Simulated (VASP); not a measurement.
**Lattice of TiSb2 across functionals and dispersion corrections**

Which functional gives the lattice of TiSb2 as experiment finds it, and is a dearer one worth its cost? The levels: LDA, PBEsol, r2SCAN, r2SCAN + rVV10, optB88-vdW and BLYP + D3(BJ). The start is a cell from a database of measured crystal structures.

Program: VASP 6.6.1. Level of theory: LDA; plane waves and PAW (Ti_sv, Sb), in the first sound run; inputs show where later runs differ. Results are calculated unless marked as measured.

Experimental background.

For TiSb2, tetragonal CuAl2-type (Sb self-flux grown single crystal, 298 K), “The de Hass-van Alphen quantum oscillations in a three-dimensional Dirac semimetal TiSb2” (2020, arxiv:2001.07165) gives, by single crystal X-ray diffraction: lattice constant a 6.649 Å; lattice constant c 5.7976 Å.

Report form: the programs' logs are mostly left out.

## 1. Starting point

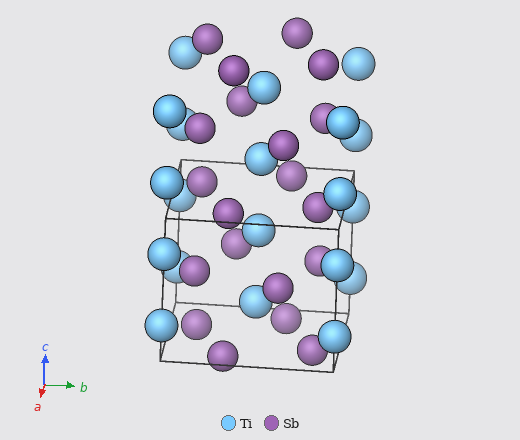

Start, viewed slightly off an axis; titanium blue, antimony purple. 1×1×2 cells are drawn. This picture shows the conventional cell, with its axes. Some periodic images of atoms are drawn too.

As a file:

```
Ti Sb
1.0
    -3.33000    3.33000    2.90900
     3.33000   -3.33000    2.90900
     3.33000    3.33000   -2.90900
Ti Sb
2 4
Direct
  0.25000 0.25000 0.00000
  0.75000 0.75000 0.00000
  0.65156 0.15156 0.80312
  0.15156 0.34844 0.50000
  0.34844 0.84844 0.19688
  0.84844 0.65156 0.50000
```

## 2. Relaxation with LDA

The start need not lie at this functional's minimum. ISIF = 3 frees volume, shape and positions, and EDIFFG sets the threshold on forces and stress at which the search stops. LDA, the lowest rung, knows the local density alone.

INCAR reads:

```
SYSTEM = TiSb2
PREC = Accurate
ENCUT = 520
EDIFF = 1E-06
NELM = 100
ISMEAR = -1
SIGMA = 0.05
LREAL = .FALSE.
ALGO = Normal
GGA = CA
NBANDS = 28
LASPH = .TRUE.
LORBIT = 11
LWAVE = .FALSE.
LCHARG = .FALSE.
KPAR = 4
IBRION = 2
NSW = 60
ISIF = 3
EDIFFG = -0.01
```

POSCAR reads:

```
TiSb2
1.0
   -3.3300000000      3.3300000000      2.9090000000
    3.3300000000     -3.3300000000      2.9090000000
    3.3300000000      3.3300000000     -2.9090000000
Ti Sb
2 4
Direct
    0.2500000000      0.2500000000      0.0000000000
    0.7500000000      0.7500000000      0.0000000000
    0.6515600000      0.1515600000      0.8031200000
    0.1515600000      0.3484400000      0.5000000000
    0.3484400000      0.8484400000      0.1968800000
    0.8484400000      0.6515600000      0.5000000000
```

KPOINTS reads:

```
Automatic mesh
0
Gamma
6 6 6
0 0 0
```

Potentials, in the order of the species: Ti_sv and Sb (PBE family, release 64).

Started as:

```sh
> mpirun -np 4 vasp_std
```

Elapsed: 4.5 min, on 4 MPI ranks of AMD EPYC 7R43, shared host; peak memory 0.97 GiB; 17 min of CPU time.

The k-mesh is coarse for a metal. The PAW data sets were made with PBE, though LDA sets exist; this is a small mismatch. The run keeps the 16 symmetry operations of its start, so it cannot find a distortion of lower symmetry.

Step by step:

| step | energy less that of the first step (eV) | largest force (eV/Å) | pressure (GPa) | volume (Å³) |
| --- | --- | --- | --- | --- |
| 1 | 0.0000 | 0.2113 | -4.02 | 129.03 |
| 2 | -0.0289 | 0.1593 | 4.11 | 119.21 |
| 3 | -0.0776 | 0.1869 | 0.20 | 123.40 |
| 4 | -0.0872 | 0.0447 | 0.08 | 123.36 |
| 5 | -0.0884 | 0.0188 | 0.03 | 123.34 |
| 6 | -0.0884 | 0.0227 | 0.03 | 123.34 |
| 7 | -0.0885 | 0.0113 | -0.02 | 123.40 |
| 8 | -0.0885 | 0.0067 | -0.05 | 123.43 |

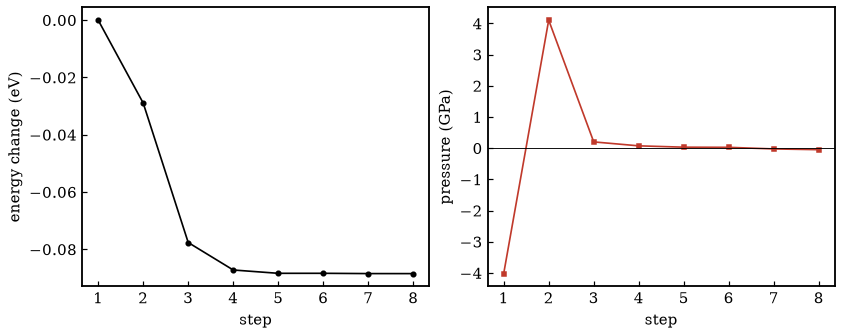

Energy and pressure along the relaxation.

| conventional cell, symmetrised | before | after | change |
| --- | --- | --- | --- |
| a (Å) | 6.660 | 6.607 | -0.8 % |
| b (Å) | 6.660 | 6.607 | -0.8 % |
| c (Å) | 5.818 | 5.656 | -2.8 % |
| volume (Å³/atom) | 21.51 | 20.57 | -4.3 % |

The atoms that moved most (Å, as changes of fractional coordinates times the final cell):

| atom | dx | dy | dz | length |
| --- | --- | --- | --- | --- |
| Sb3 | 0.012 | 0.012 | 0.000 | 0.018 |
| Sb4 | -0.012 | 0.012 | 0.000 | 0.018 |
| Sb5 | -0.012 | -0.012 | 0.000 | 0.018 |
| Sb6 | 0.012 | -0.012 | 0.000 | 0.018 |

The relaxed structure:

```xyz
6
Lattice="-3.3034 3.3034 2.8278 3.3034 -3.3034 2.8278 3.3034 3.3034 -2.8278" Properties=species:S:1:pos:R:3 pbc="T T T"
Ti    0.0000    0.0000    1.4139
Ti    0.0000    0.0000    4.2417
Sb    1.0137    4.3171    0.0000
Sb    2.2896    1.0137    0.0000
Sb    2.2896   -1.0137    2.8278
Sb    1.0137    2.2896    2.8278
```

Numbers from this step:

* electrons: 44
* bands: 28
* irreducible k-points: 30
* symmetry operations: 16
* free energy (TOTEN): -39.34 eV
* energy at zero smearing: -39.33 eV
* Fermi energy: 10.03 eV
* pressure: -0.04760 GPa
* metallic: yes
* SCF cycles over all ionic steps: 63

It ends with a largest force of 0.007 eV/Å and a pressure of -0.05 GPa. The volume lies -4.3 % from that of the database's start, which holds the thermal and zero-point expansion of its experiment. LDA is known to overbind. The conventional cell has a = 6.607 and c = 5.656 Å.

## 3. Relaxation with PBEsol

This step: PBEsol; plane waves and PAW (Ti_sv, Sb) (VASP 6.6.1).

PBEsol restores the gradient expansion of exchange and is tuned for the cells of solids.

Changes to INCAR since step 2:

```diff
@@ -9,3 +9,3 @@
 ALGO = Normal
-GGA = CA
+GGA = PS
 NBANDS = 28
```

POSCAR is that of step 2.

KPOINTS is that of step 2.

Started as:

```sh
> mpirun -np 4 vasp_std
```

The job ended after 3.7 min (4 MPI ranks; peak memory 1.1 GiB; 15 min of CPU time).

The PAW data sets were made with PBE, which is usual practice but a small mismatch for other functionals.

Relaxation path:

| step | energy less that of the first step (eV) | largest force (eV/Å) | pressure (GPa) | volume (Å³) |
| --- | --- | --- | --- | --- |
| 1 | 0.0000 | 0.1852 | -2.08 | 129.03 |
| 2 | -0.0199 | 0.0953 | 1.79 | 123.88 |
| 3 | -0.0277 | 0.1280 | 0.38 | 125.62 |
| 4 | -0.0347 | 0.0163 | 0.13 | 125.76 |
| 5 | -0.0352 | 0.0186 | 0.06 | 125.80 |
| 6 | -0.0352 | 0.0213 | 0.05 | 125.81 |
| 7 | -0.0353 | 0.0089 | -0.05 | 125.93 |

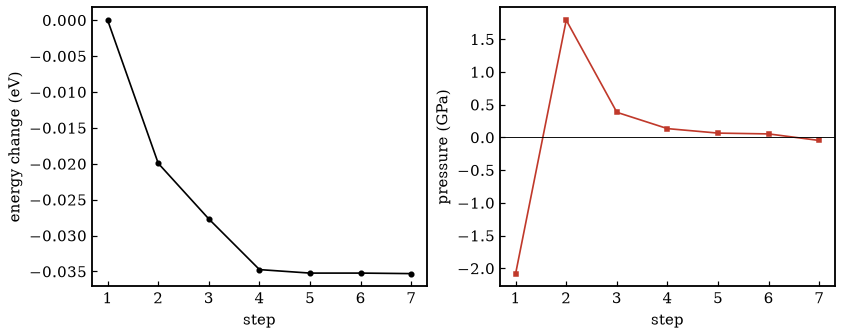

Energy and pressure along the relaxation.

| conventional cell, symmetrised | before | after | change |
| --- | --- | --- | --- |
| a (Å) | 6.660 | 6.651 | -0.1 % |
| b (Å) | 6.660 | 6.651 | -0.1 % |
| c (Å) | 5.818 | 5.693 | -2.2 % |
| volume (Å³/atom) | 21.51 | 20.99 | -2.4 % |

The atoms that moved most (Å, as changes of fractional coordinates times the final cell):

| atom | dx | dy | dz | length |
| --- | --- | --- | --- | --- |
| Sb3 | 0.010 | 0.010 | 0.000 | 0.014 |
| Sb4 | -0.010 | 0.010 | 0.000 | 0.014 |
| Sb5 | -0.010 | -0.010 | 0.000 | 0.014 |
| Sb6 | 0.010 | -0.010 | 0.000 | 0.014 |

Final coordinates:

```
Ti Sb
1.0
    -3.32575    3.32575    2.84638
     3.32575   -3.32575    2.84638
     3.32575    3.32575   -2.84638
Ti Sb
2 4
Direct
  0.25000 0.25000 0.00000
  0.75000 0.75000 0.00000
  0.65309 0.15309 0.80618
  0.15309 0.34691 0.50000
  0.34691 0.84691 0.19382
  0.84691 0.65309 0.50000
```

This step gave:

- free energy (TOTEN): -37.73 eV
- energy at zero smearing: -37.73 eV
- Fermi energy: 9.914 eV
- pressure: -0.04778 GPa
- SCF cycles over all ionic steps: 60

It ends at 20.99 Å³/atom, -2.4 % from the start, with -0.05 GPa left. The conventional cell has a = 6.651 and c = 5.693 Å.

## 4. Relaxation with r2SCAN

This step: r2SCAN; plane waves and PAW (Ti_sv, Sb) (VASP 6.6.1).

r2SCAN adds the kinetic-energy density, costs more than a GGA and is run with LASPH.

Changes to INCAR since step 3:

```diff
@@ -9,5 +9,5 @@
 ALGO = Normal
-GGA = PS
+METAGGA = R2SCAN
+LASPH = .TRUE.
 NBANDS = 28
-LASPH = .TRUE.
 LORBIT = 11
```

POSCAR is that of step 3.

KPOINTS is that of step 3.

Started as:

```sh
> mpirun -np 4 vasp_std
```

Run time: 12 min. Hardware: 4 MPI ranks; peak memory 1.2 GiB.

The steps of the relaxation:

| step | energy less that of the first step (eV) | largest force (eV/Å) | pressure (GPa) | volume (Å³) |
| --- | --- | --- | --- | --- |
| 1 | 0.0000 | 0.0563 | 1.11 | 129.03 |
| 2 | -0.0042 | 0.0158 | -1.06 | 131.83 |
| 3 | -0.0078 | 0.0121 | -0.20 | 130.68 |
| 4 | -0.0094 | 0.0006 | -0.07 | 130.43 |
| 5 | -0.0097 | 0.0087 | 0.00 | 130.28 |

| conventional cell, symmetrised | before | after | change |
| --- | --- | --- | --- |
| a (Å) | 6.660 | 6.712 | +0.8 % |
| b (Å) | 6.660 | 6.712 | +0.8 % |
| c (Å) | 5.818 | 5.784 | -0.6 % |
| volume (Å³/atom) | 21.51 | 21.71 | +1.0 % |

Final coordinates:

```cif
data_structure
_symmetry_space_group_name_H-M 'P 1'
_symmetry_Int_Tables_number 1
_cell_length_a 5.5576
_cell_length_b 5.5576
_cell_length_c 5.5576
_cell_angle_alpha 105.712
_cell_angle_beta 105.712
_cell_angle_gamma 117.284
_cell_volume 130.28
loop_
_atom_site_label
_atom_site_type_symbol
_atom_site_fract_x
_atom_site_fract_y
_atom_site_fract_z
_atom_site_occupancy
Ti1 Ti 0.25000 0.25000 0.00000 1
Ti2 Ti 0.75000 0.75000 0.00000 1
Sb3 Sb 0.65186 0.15186 0.80372 1
Sb4 Sb 0.15186 0.34814 0.50000 1
Sb5 Sb 0.34814 0.84814 0.19628 1
Sb6 Sb 0.84814 0.65186 0.50000 1
```

It ends at 21.71 Å³/atom, +1.0 % from the start, with 0.00 GPa left. The conventional cell has a = 6.712 and c = 5.784 Å.

## 5. Relaxation with r2SCAN + rVV10

This step: r2SCAN with rVV10; plane waves and PAW (Ti_sv, Sb) (VASP 6.6.1).

LUSE_VDW switches on a nonlocal correlation term for dispersion.

Changes to INCAR since step 4:

```diff
@@ -10,2 +10,6 @@
 METAGGA = R2SCAN
+LUSE_VDW = .TRUE.
+IVDW_NL = 2
+BPARAM = 11.95
+CPARAM = 0.0093
 LASPH = .TRUE.
```

POSCAR is that of step 4.

KPOINTS is that of step 4.

Started as:

```sh
> mpirun -np 4 vasp_std
```

It took 35 min on 4 MPI ranks; peak memory 2.4 GiB; 2.3 h of CPU time.

The steps of the relaxation:

| step | energy less that of the first step (eV) | largest force (eV/Å) | pressure (GPa) | volume (Å³) |
| --- | --- | --- | --- | --- |
| 1 | 0.0000 | 0.0632 | 0.29 | 129.03 |
| 2 | -0.0052 | 0.0032 | -0.38 | 129.75 |
| 3 | -0.0052 | 0.0037 | -0.46 | 129.83 |
| 4 | -0.0067 | 0.0184 | 0.13 | 128.95 |
| 5 | -0.0068 | 0.0150 | -0.02 | 129.16 |
| 6 | -0.0068 | 0.0148 | 0.00 | 129.17 |
| 7 | -0.0064 | 0.0094 | -0.24 | 129.50 |
| 8 | -0.0068 | 0.0145 | -0.04 | 129.19 |
| 9 | -0.0068 | 0.0036 | 0.00 | 129.14 |

| conventional cell, symmetrised | before | after | change |
| --- | --- | --- | --- |
| a (Å) | 6.660 | 6.696 | +0.5 % |
| b (Å) | 6.660 | 6.696 | +0.5 % |
| c (Å) | 5.818 | 5.761 | -1.0 % |
| volume (Å³/atom) | 21.51 | 21.52 | +0.1 % |

The relaxed structure:

```xyz
6
Lattice="-3.3479 3.3479 2.8805 3.3479 -3.3479 2.8805 3.3479 3.3479 -2.8805" Properties=species:S:1:pos:R:3 pbc="T T T"
Ti    0.0000    0.0000    1.4402
Ti    0.0000    0.0000    4.3207
Sb    1.0173    4.3652    0.0000
Sb    2.3306    1.0173    0.0000
Sb    2.3306   -1.0173    2.8805
Sb    1.0173    2.3306    2.8805
```

It ends at 21.52 Å³/atom, +0.1 % from the start, with 0.00 GPa left. The conventional cell has a = 6.696 and c = 5.761 Å. Against plain r2SCAN, the dispersion term moves a by -0.2 % and c by -0.4 %.

## 6. Relaxation with optB88-vdW

This step: optB88-vdW; plane waves and PAW (Ti_sv, Sb) (VASP 6.6.1).

optB88-vdW pairs nonlocal correlation with a B88-type exchange refitted to the binding of molecular dimers.

Changes to INCAR since step 5:

```diff
@@ -9,7 +9,7 @@
 ALGO = Normal
-METAGGA = R2SCAN
+GGA = BO
+AGGAC = 0
 LUSE_VDW = .TRUE.
-IVDW_NL = 2
-BPARAM = 11.95
-CPARAM = 0.0093
+PARAM1 = 0.1833333333
+PARAM2 = 0.22
 LASPH = .TRUE.
```

POSCAR is that of step 5.

KPOINTS is that of step 5.

Started as:

```sh
> mpirun -np 4 vasp_std
```

Run time: 11 min. Hardware: 4 MPI ranks; peak memory 2.7 GiB; 43 min of CPU time.

It ends at 22.06 Å³/atom, +2.6 % from the start, with 0.02 GPa left. The conventional cell has a = 6.747 and c = 5.815 Å.

## 7. Relaxation with BLYP + D3(BJ)

This step: BLYP with D3(BJ); plane waves and PAW (Ti_sv, Sb) (VASP 6.6.1).

BLYP comes from molecular chemistry and underbinds dense solids. A dispersion term adds the long-range attraction that semilocal functionals lack. D3 with Becke-Johnson damping keeps a finite attraction at short range.

INCAR reads:

```
SYSTEM = TiSb2
PREC = Accurate
ENCUT = 520
EDIFF = 1E-06
NELM = 100
ISMEAR = -1
SIGMA = 0.05
LREAL = .FALSE.
ALGO = Normal
GGA = B5
ALDAX = 1
AGGAX = 1
AGGAC = 1
ALDAC = 0
IVDW = 12
VDW_S6 = 1
VDW_S8 = 2.6996
VDW_A1 = 0.4298
VDW_A2 = 4.2359
NBANDS = 28
LASPH = .TRUE.
LORBIT = 11
LWAVE = .FALSE.
LCHARG = .FALSE.
KPAR = 4
IBRION = 2
NSW = 60
ISIF = 3
EDIFFG = -0.01
```

POSCAR is that of step 6.

KPOINTS is that of step 6.

Started as:

```sh
> mpirun -np 4 vasp_std
```

The job ended after 8.9 min (4 MPI ranks; peak memory 1.2 GiB; 35 min of CPU time).

It ends at 20.86 Å³/atom, -3.0 % from the start, with 0.02 GPa left. The conventional cell has a = 6.636 and c = 5.683 Å.

## 8. The cells as a table

This step: relaxed cells at several levels; plane waves and PAW (VASP 6.6.1).

Derived from the runs above.

Lengths are those of the conventional cell; cost is the wall time of each run, as given at its step, times its ranks, without the set-up around it. Results by level, by row:

| level | volume (Å³/atom) | change from the start (%) | a (Å) | c (Å) | cost (core minutes) |
| --- | --- | --- | --- | --- | --- |
| LDA | 20.57 | -4.3 | 6.607 | 5.656 | 17.9 |
| PBEsol | 20.99 | -2.4 | 6.651 | 5.693 | 14.9 |
| r2SCAN | 21.71 | 1 | 6.712 | 5.784 | 48.8 |
| r2SCAN + rVV10 | 21.52 | 0.1 | 6.696 | 5.761 | 139 |
| optB88-vdW | 22.06 | 2.6 | 6.747 | 5.815 | 42.8 |
| BLYP + D3(BJ) | 20.86 | -3 | 6.636 | 5.683 | 35.4 |

## 9. Results

* volume, LDA: 20.57 Å³/atom
* volume, PBEsol: 20.99 Å³/atom
* volume, r2SCAN: 21.71 Å³/atom
* volume, r2SCAN + rVV10: 21.52 Å³/atom
* volume, optB88-vdW: 22.06 Å³/atom
* volume, BLYP + D3(BJ): 20.86 Å³/atom

For TiSb2 the levels give volumes between 20.57 Å³/atom (LDA) and 22.06 Å³/atom (optB88-vdW), a spread of 7.2 %, while the cost of the finished runs spans a factor of 9.3. Within 1 % of experiment on every length: r2SCAN and r2SCAN + rVV10. The nearest, r2SCAN + rVV10, took 2.8 times the core time of r2SCAN and lowers the largest miss from 0.94 to 0.70 %. Thermal and zero-point expansion, often some tenths of a per cent in length, bear on this order: with the measured lengths lowered by an assumed 0.4 % the nearest is still r2SCAN + rVV10. The costs hold the number of ionic steps as well as the price of the functional. Adding rVV10 to r2SCAN changes the volume by -0.9 % (a by -0.2 % and c by -0.4 %). Within 0.02 Å all end in space group I4/mcm; the runs can't lower the symmetry of the start. The k-sampling is coarse for a metal, so the Fermi level, pressures and the shape of the cell carry errors. Each is a single relaxation on the plane waves of the start cell, so larger changes of volume carry a basis-set error that was not tested here.

Calculation against experiment:

```
              quantity  measured             LDA          PBEsol          r2SCAN  r2SCAN + rVV10      optB88-vdW   BLYP + D3(BJ)
lattice constant a (Å)     6.649  6.607 (-0.6 %)  6.651 (+0.0 %)  6.712 (+0.9 %)  6.696 (+0.7 %)  6.747 (+1.5 %)  6.636 (-0.2 %)
lattice constant c (Å)    5.7976  5.656 (-2.4 %)  5.693 (-1.8 %)  5.784 (-0.2 %)  5.761 (-0.6 %)  5.815 (+0.3 %)  5.683 (-2.0 %)
```

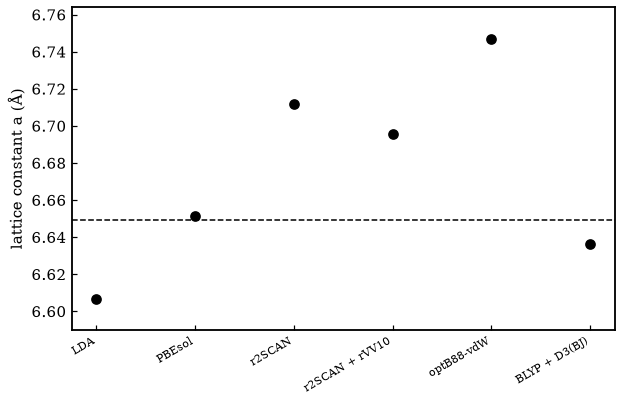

The lattice constant a by level; the dashed line is the measured value.

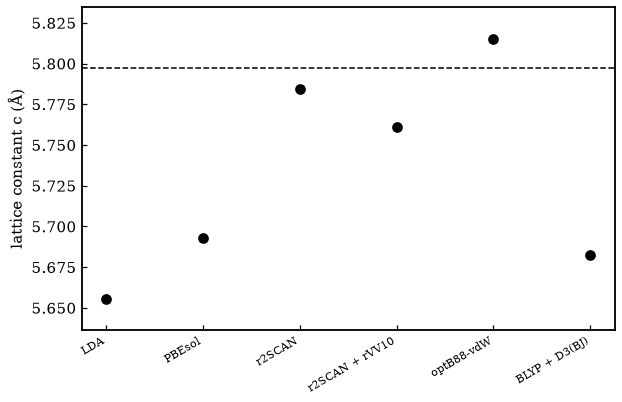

The lattice constant c by level; the dashed line is the measured value.

Measured values from arxiv:2001.07165 (2020).

Verdict: For the lattice constant a, of the levels listed nearest comes PBEsol (+0.0 %, good agreement) and farthest optB88-vdW (+1.5 %, fair agreement). For the lattice constant c, of the levels listed nearest comes r2SCAN (-0.2 %, good agreement) and farthest LDA (-2.4 %, a clear miss). The grades are ours: good and fair within 0.7 and 1.5 % for the lattice constant a and 0.8 and 2 % for the lattice constant c. For lattice constants the calculation has a static lattice, without zero-point motion or thermal expansion (measured at up to 298 K).

[Lines on the potential files, build, host, timing and source positions are cut from VASP's logs without a mark.]

[Logs are printed without paths, hosts, clocks, repeated set-up lines and the standing remarks that a program may print on its own settings, such as how far it seeks lower states.]

[Hosts, paths, dates, database ids (printed as entryN), source tags and the programs' standing remarks are cut or masked in the printed files.]

[A measured line is paired with the nearest computed mode of its activity, which favours agreement.]

[In band tables of VASP the shares of atoms and orbitals are scaled to a sum of 1 inside the atoms' spheres.]
